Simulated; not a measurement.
Read the following structure.

```
CELL_PARAMETERS angstrom
2.62499 0.00000 0.00000
-1.31250 2.27331 0.00000
0.00000 0.00000 29.58794
ATOMIC_POSITIONS crystal
Co 0.66667 0.33333 0.73449
Co 0.00000 0.00000 0.79968
Co 0.33333 0.66667 0.86699
Co 0.66667 0.33333 0.93217
Ge 0.00000 0.00000 0.00000
Co 0.33333 0.66667 0.06783
Co 0.66667 0.33333 0.13301
Co 0.00000 0.00000 0.20032
Co 0.33333 0.66667 0.26551
Ge 0.66667 0.33333 0.33333
Co 0.00000 0.00000 0.40116
Co 0.33333 0.66667 0.46635
Co 0.66667 0.33333 0.53365
Co 0.00000 0.00000 0.59884
Ge 0.33333 0.66667 0.66667
```

What would you see if this were drawn?

The material is Co₄Ge. Its lattice is rhombohedral (trigonal R), its space group R-3m (No. 166). The cell comprises 3 formula units: 12 Co, 3 Ge. Ge is linked to six Co and six Ge in a cuboctahedral arrangement (2.51 Å to Co, 2.62 Å to Ge). Co takes two kinds of site: 6c with nine Co and three Ge in a distorted cuboctahedral arrangement (2.45 to 2.62 Å to Co, 2.51 Å to Ge); 6c with twelve Co in a distorted cuboctahedral arrangement at 2.45 to 2.62 Å. The bonds build a three-dimensional framework.

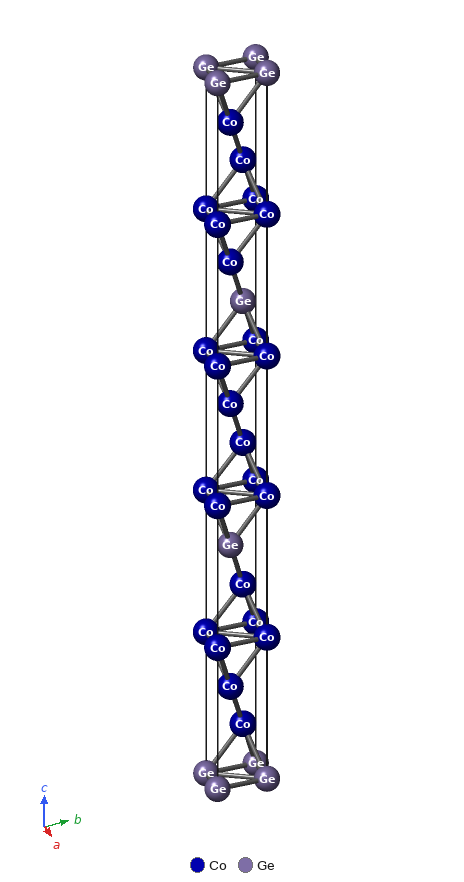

The figure gives a ball-and-stick picture of the atoms, viewed slightly off an axis. The edges of the conventional unit cell are marked. Colours: cobalt blue, germanium purple.

The structure was taken from a structure listed in the Materials Project. Earlier steps of the study, as a rule a relaxation of our own, may have changed the cell and positions, so they can lie some per cent off the listed ones. A calculation with the program used it as input.

Timing: a run of the PBE single point behind this (5 atoms in its input) needed 3.3 s of wall time on 2 threads of AMD EPYC 9R45 (Zen 5), with a peak memory of 0.52 GiB. The command was `dft run input.yaml --threads 2 --pin off --max-ram 5120MiB --backend cpu --events-out ev --progress --plain --runs-dir out`. The host was shared, and the program was a development build.
